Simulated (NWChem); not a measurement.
# CHFO (formyl fluoride) at B3LYP/6-31G(d) (Cartesian functions)

What is the vertical singlet–triplet gap of CHFO (formyl fluoride) at B3LYP/6-31G* (Cartesian functions)? 

The calculation is run with NWChem 7.3.0.

4 further runs of the same task are left out: 4 set aside as unsound or not needed. Runs told in other sessions of the task aren't counted.

**The experiment to reproduce.**

From NIST CCCBDB, for the gas: dipole moment 2.02 D.

The results are compared with them further down.

## 1. The molecule

The species is CHFO (4 atoms), meant as a singlet with charge 0. SMILES: `O=CF`. The shape is that of a PBE0-D4/def2-TZVP optimisation.

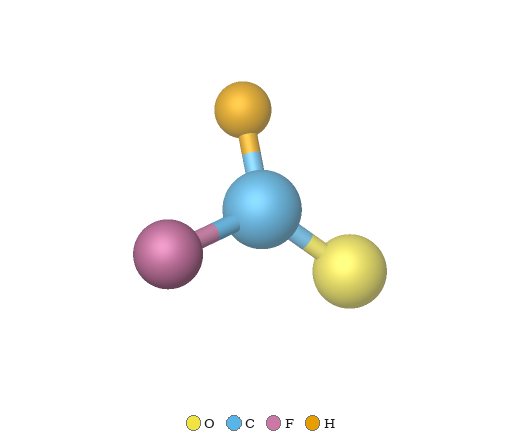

Viewed from a chosen angle; oxygen yellow, carbon blue, fluorine pink, hydrogen amber.

## 2. Energy and forces at B3LYP/6-31G(d) (Cartesian functions)

run.py

```python
from ase import Atoms
from ase.calculators.nwchem import NWChem

system = Atoms(['O', 'C', 'F', 'H'], positions=[
    [-0.889340, 0.201180, 0.827740],
    [-0.046400, 0.067520, 0.021620],
    [0.585200, -1.091810, -0.181820],
    [0.350540, 0.823120, -0.667550],
])

calc = NWChem(
    label='run',
    theory='dft',
    memory='2200 mb',
    basis='6-31G*',
    dft={'xc': 'b3lyp', 'mult': '1', 'grid': 'xfine', 'convergence': 'energy 1e-08', 'iterations': '100', 'mulliken': None},
)
system.calc = calc

forces = system.get_forces()
print("Total energy (eV):", round(system.get_potential_energy(), 6))
print("forces (eV/A):")
for s, f in zip(system.symbols, forces):
    print(f"{s:2s} {f[0]:10.5f} {f[1]:10.5f} {f[2]:10.5f}")
print("dipole (e A):", system.get_dipole_moment().round(4))
```

Started as:

```bash
export ASE_NWCHEM_COMMAND="nwchem PREFIX.nwi > PREFIX.nwo"
python run.py
```

Log:

```text
Total energy (eV): -5816.773399
forces (eV/A):
O    -0.93984    0.24569    0.86225
C     0.65105    0.11159   -0.70392
F     0.28051   -0.40783   -0.13082
H     0.00823    0.05060   -0.02751
dipole (e A): [ 0.223   0.1783 -0.294 ]
```

The calculator wrote run.nwi:

```
title "run"

permanent_dir run

scratch_dir run

start run

geometry units angstrom nocenter noautosym noautoz
  O  -8.8934000000000002e-01 2.0118000000000000e-01 8.2774000000000003e-01
  C  -4.6399999999999997e-02 6.7519999999999997e-02 2.1620000000000000e-02
  F  5.8520000000000005e-01 -1.0918099999999999e+00 -1.8182000000000001e-01
  H  3.5054000000000002e-01 8.2311999999999996e-01 -6.6754999999999998e-01
end

memory 2200 mb

basis noprint
   * library 6-31G*
end

dft
  xc b3lyp
  mult 1
  grid xfine
  convergence energy 1e-08
  iterations 100
  mulliken
end

task dft gradient
```

run.nwo, shortened:

```text
[...]
      One electron energy =     -428.462736387958
[... 1 line left out ...]
    Exchange-Corr. energy =      -24.827563915943
[... 6 lines left out ...]
                       DFT Final Molecular Orbital Analysis
[... 389 lines left out ...]
          Convergence on density requested:  1.00D-05
[...]
  wavefunction    = closed shell
                         DFT ENERGY GRADIENTS
    atom               coordinates                        gradient
                 x          y          z           x          y          z
   1 O      -1.680609   0.380175   1.564202    0.018277  -0.004778  -0.016768
   2 C      -0.087683   0.127594   0.040856   -0.012661  -0.002170   0.013689
   3 F       1.105868  -2.063222  -0.343590   -0.005455   0.007931   0.002544
   4 H       0.662425   1.555471  -1.261487   -0.000160  -0.000984   0.000535
[...]
```

It took 11 s on 1 thread of Intel Xeon Platinum 8223CL at 3.00GHz (Skylake/Cascade Lake), shared host; peak memory 0.12 GiB.

## 3. The triplet: the energy at UB3LYP/6-31G(d) (Cartesian functions)

a.nw

```
start a
memory stack 880 mb heap 220 mb global 1100 mb

geometry units angstrom noautosym nocenter noautoz
 O    -0.889340    0.201180    0.827740
 C    -0.046400    0.067520    0.021620
 F     0.585200   -1.091810   -0.181820
 H     0.350540    0.823120   -0.667550
end

basis "ao basis" cartesian
 * library 6-31G*
end

dft
 xc b3lyp
 mult 3
 grid xfine
 convergence energy 1e-08
 maxiter 100
 mulliken
 print low
end

task dft energy
```

Started as:

```bash
nwchem a.nw > a.out
```

Log:

```text
[...]
 d= 0,ls=0.0,diis     1   -213.4810913036 -2.81D+02  1.12D-02  1.63D-01     1.4
[...]
 d= 0,ls=0.0,diis    12   -213.5600404948 -8.59D-09  6.04D-07  2.26D-09    15.0
[...]
         Total DFT energy =     -213.560040494822
      One electron energy =     -428.224059966485
           Coulomb energy =      171.864690927623
    Exchange-Corr. energy =      -24.866180138360
 Nuclear repulsion energy =       67.665508682400
[...]
      Total Density - Mulliken Population Analysis
     ---------------------------------------------
    Atom       Charge   Shell Charges
 -----------   ------   -------------------------------------------------------
    1 O    8     8.12   1.99  0.94  2.84  0.96  1.38  0.01
    2 C    6     5.84   1.99  0.67  2.10  0.35  0.66  0.07
    3 F    9     9.23   1.99  0.96  3.31  0.95  1.96  0.06
    4 H    1     0.81   0.50  0.31
[...]
      <S2> =      2.0046 (Exact =     2.0000)
[...]
```

It took 16 s on 1 thread of Intel Xeon Platinum 8223CL at 3.00GHz (Skylake/Cascade Lake), shared host; peak memory 0.12 GiB.

## 4. What came out

Level: B3LYP/6-31G* (Cartesian functions).

```
                                        quantity          value
                           singlet: total energy  -213.76248 Eh
                          singlet: dipole moment         1.97 D
                            singlet: HOMO energy       -8.84 eV
                            singlet: LUMO energy       -0.65 eV
                          singlet: HOMO–LUMO gap        8.19 eV
               singlet: largest force on an atom     1.299 eV/Å
                           triplet: total energy  -213.56004 Eh
                                   triplet: ⟨S²⟩          2.005
vertical energy of the triplet above the singlet       5.509 eV
```

What this shows: At this shape the triplet lies 5.51 eV (532 kJ/mol) above the singlet. The largest force (singlet) is 1.30 eV/Å: the shape isn't a stationary point for this species at this level. At B3LYP/6-31G*: Experiment gives 2.02 D for the dipole moment (NIST CCCBDB), so the computed value is 0.05 D (2.6 %) too low. Mulliken charges (triplet) run from -0.23 on F3 to +0.19 on H4.
